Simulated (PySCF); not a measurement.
# One shape, several levels: doublet CHN−

Aim: a comparison of 6 runs (UHF/STO-3G, UHF/3-21G, U-wB97M-V/aug-cc-pVTZ, U-wB97X/aug-cc-pVTZ, UB2PLYP/aug-cc-pVTZ, USCS-MP2/aug-cc-pVTZ) of doublet CHN−. The job is set up through a Python script.

The calculation is run with PySCF 2.14.0.

3 further runs of the same task are left out: 3 set aside as unsound or not needed.

**Experimental background.**

For gaseous hydrogen isocyanide in its ground vibrational state, the rotational constant B of HN¹³C is 43545.6000 ± 0.0047 MHz (one standard deviation), from a fit that combines the J = 1–0 frequency observed in the dark cloud LDN 1512 with laboratory data [1]. Hyperfine structure in the same astronomical transition gives ¹⁴N quadrupole couplings eQq of 272.5 ± 5.1 kHz for HN¹³C, with the other hyperfine parameters held fixed, and 288.2 ± 7.1 kHz for DNC [1]. An earlier laboratory value for HNC, quoted in the same paper, is 264.5 ± 4.6 kHz, which agrees with that for HN¹³C within the uncertainties [1]. Deuteration alters the zero-point averaging, which may explain part of the higher DNC value. The deuterium coupling in DNC is 265.9 ± 8.3 kHz [1].

A weak emission band near 3650 cm⁻¹, recovered by spectral reconstruction after photolysis of methyl cyanoformate at 193 nm, is tentatively assigned to the N–H stretch [2]. Anharmonicity places this fundamental roughly 170 cm⁻¹ below the harmonic wavenumber. The N–C stretch lies at 2027.6 cm⁻¹ in solid argon at 5 K, with a matrix-site variant at 2023.5 cm⁻¹ that weakens on annealing [4]. Circumstellar HNC around V4334 Sgr absorbs at 21.61 µm [3], a position that matches the bending fundamental, near 460 cm⁻¹.

Sources

[1] "Hyperfine structure in the J = 1-0 transitions of DCO+, DNC, and HN13C: astronomical observations and quantum-chemical calculations" (2009, arXiv:0909.0390)
[2] "Predissociation of methyl cyanoformate: The HCN and HNC channels" (2016, arXiv:1606.06230)
[3] "The infrared view of dust and molecules around V4334 Sgr (Sakurai's Object): a 20-year retrospective" (2020, arXiv:2002.00907)
[4] "Cyanides, Isocyanides, and Hydrides of Zn, Cd and Hg from Metal Atom and HCN Reactions: Matrix Infrared Spectra and Electronic Structure Calculations" (2021, doi:10.1002/cphc.202100011)

The runs below aren't set against these values.

### Step 1. The structure to begin with

The species is CHN− (3 atoms), meant as a doublet with charge -1. As SMILES of the parent species, `[C-]#[NH+]`. Geometry: relaxed at GFN2-xTB. That shape belongs to the parent species and isn't relaxed for this state.

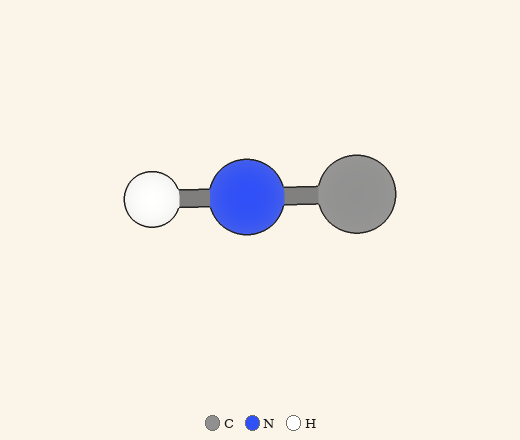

Viewed from a chosen angle; carbon grey, nitrogen blue, hydrogen white.

### Step 2. The energy at UHF/STO-3G (run 1)

Contents of calc.py:

```python
from pyscf import gto, scf

mol = gto.M(
    atom='C -0.621730 0.881050 -0.240870; N 0.030280 -0.042450 0.011770; H 0.591450 -0.838600 0.229100',
    spin=1,
    max_memory=1860,
    basis='sto-3g',
    charge=-1,
    verbose=3,
)

mf = scf.UHF(mol)
mf.conv_tol = 1e-10
mf.kernel()
if not mf.converged:
    mf = mf.newton().run(mf.mo_coeff, mf.mo_occ)

e_tot = mf.e_tot
print('Final energy', e_tot)
```

The run is started by

```sh
$ OMP_NUM_THREADS=1 python calc.py
```

Log:

```text
converged SCF energy = -91.2951293562011  <S^2> = 0.75344247  2S+1 = 2.0034395
Final energy -91.29512935620106
```

Run time: 0.5 s. Hardware: 1 thread of Arm Neoverse V2, shared host; peak memory 0.099 GiB.

### Step 3. The energy at UHF/3-21G (run 2)

Contents of calc.py:

```python
from pyscf import gto, scf

system = gto.Mole()
system.atom = [
    ('C', (-0.621730, 0.881050, -0.240870)),
    ('N', (0.030280, -0.042450, 0.011770)),
    ('H', (0.591450, -0.838600, 0.229100)),
]
system.charge = -1
system.verbose = 4
system.max_memory = 1860
system.basis = '3-21g'
system.spin = 1
system.build()

hf = scf.UHF(system)
hf.conv_tol = 1e-10
hf.kernel()
if not hf.converged:
    hf = hf.newton().run(hf.mo_coeff, hf.mo_occ)

e_tot = hf.e_tot
print('E(%s) = %.9f' % ('HF', e_tot))
```

The run is started by

```sh
$ OMP_NUM_THREADS=1 python calc.py
```

Log:

```text
PySCF version 2.14.0

[... 36 lines left out ...]
[... the frontier-level lines of each cycle are left out ...]
[... 56 lines left out ...]
converged SCF energy = -92.1492463171638  <S^2> = 0.75549492  2S+1 = 2.0054874
E(HF) = -92.149246317
```

It took 0.52 s on 1 thread of Arm Neoverse V2, shared host; peak memory 0.099 GiB.

Run 3 isn't shown in full; the table further down has it.

### Step 4. A single-point energy at U-wB97X/aug-cc-pVTZ (run 4)

Contents of job.py:

```python
from pyscf import gto, dft

mol = gto.M(
    atom=[
    ('C', (-0.621730, 0.881050, -0.240870)),
    ('N', (0.030280, -0.042450, 0.011770)),
    ('H', (0.591450, -0.838600, 0.229100)),
],
    verbose=3,
    basis='aug-cc-pvtz',
    charge=-1,
    max_memory=1860,
    spin=1,
)

ks = dft.UKS(mol)
ks.xc = 'wb97x'
ks.grids.level = 5
ks.conv_tol = 1e-10
ks.kernel()
if not ks.converged:
    ks = ks.newton().run(ks.mo_coeff, ks.mo_occ)

energy = ks.e_tot
print('Final energy', energy)
```

The run is started by

```sh
$ OMP_NUM_THREADS=1 python job.py
```

Log:

```text
WARN: HOMO 0.0156871346161653 >= LUMO 0.0156871346161654

converged SCF energy = -93.3911619492617  <S^2> = 0.7502484  2S+1 = 2.0002484
Final energy -93.39116194926173
```

Run time: 30 s. Hardware: 1 thread of Arm Neoverse V2, shared host; peak memory 0.6 GiB.

Run 5 isn't shown in full; the table further down has it.

### Step 5. The energy at USCS-MP2/aug-cc-pVTZ (run 6)

Contents of calc.py:

```python
from pyscf import gto, mp

molecule = gto.M(
    atom='''
C     -1.174899     1.664943    -0.455178
N      0.057221    -0.080219     0.022242
H      1.117679    -1.584724     0.432936
''',
    verbose=4,
    basis='aug-cc-pvtz',
    spin=1,
    unit='bohr',
    charge=-1,
    max_memory=1860,
)

mf = molecule.UHF()
mf.conv_tol = 1e-10
mf.kernel()
if not mf.converged:
    mf = mf.newton().run(mf.mo_coeff, mf.mo_occ)

pt = mp.MP2(mf, frozen=2).run()
e_tot = mf.e_tot + 1.2 * pt.e_corr_os + pt.e_corr_ss / 3
print('E(%s) = %.9f' % ('SCS-MP2', e_tot))
```

The run is started by

```sh
$ OMP_NUM_THREADS=1 python calc.py
```

Log:

```text
PySCF version 2.14.0

[... 91 lines left out ...]
converged SCF energy = -92.8731931269484  <S^2> = 0.75010173  2S+1 = 2.0001017
[... 1 line left out ...]
******** <class 'pyscf.mp.ump2.UMP2'> ********
nocc = (np.int64(6), np.int64(5)), nmo = (113, 113)
frozen orbitals 2
E(UMP2) = -93.2145285017022  E_corr = -0.341335374753846
E(SCS-UMP2) = -93.2104286106709  E_corr = -0.337235483722494
E_corr(same-spin) = -0.0835003453639859
E_corr(oppo-spin) = -0.25783502938986
E(SCS-MP2) = -93.210428611
```

Run time: 5.4 s. Hardware: 1 thread of Arm Neoverse V2, shared host; peak memory 0.32 GiB.

### Step 6. The series

```csv
run,level,integration grid,nlc grid,energy (Eh),HOMO energy (eV),LUMO energy (eV),⟨S²⟩,wall time
1,UHF/STO-3G,–,–,-91.295129,8.96,22.58,0.753,0.5 s
2,UHF/3-21G,–,–,-92.149246,4.36,14.11,0.755,0.52 s
3,U-wB97M-V/aug-cc-pVTZ,5,1,-93.384916,0.98,3.73,0.750,2.2 min
4,U-wB97X/aug-cc-pVTZ,5,–,-93.391162,0.42,4.86,0.750,30 s
5,UB2PLYP/aug-cc-pVTZ,5,–,-93.351901,1.16,3.46,0.750,23 s
6,USCS-MP2/aug-cc-pVTZ,–,–,-93.210429,0.53,4.33,0.750,5.4 s
```

### Step 7. What came out

| quantity | value |
| --- | --- |
| run 6: total energy | -93.21043 Eh |
| run 6: HOMO energy (Hartree–Fock orbitals) (highest over α and β) | 0.53 eV |
| run 6: LUMO energy (Hartree–Fock orbitals) (lowest over α and β) | 4.33 eV |
| run 6: correlation energy (2 core orbitals frozen) | -337.2 mEh |
| run 6: ⟨S²⟩ of the reference determinant | 0.750 |

In words: Totals of different functionals can't be ranked against each other. In runs 1, 2, 3, 4, 5, 6 the HOMO lies above zero, so the outermost electron may be held by the basis alone. In run 1 the basis is minimal, so the values are rough. All runs together took 3.2 min, the longest 2.2 min.
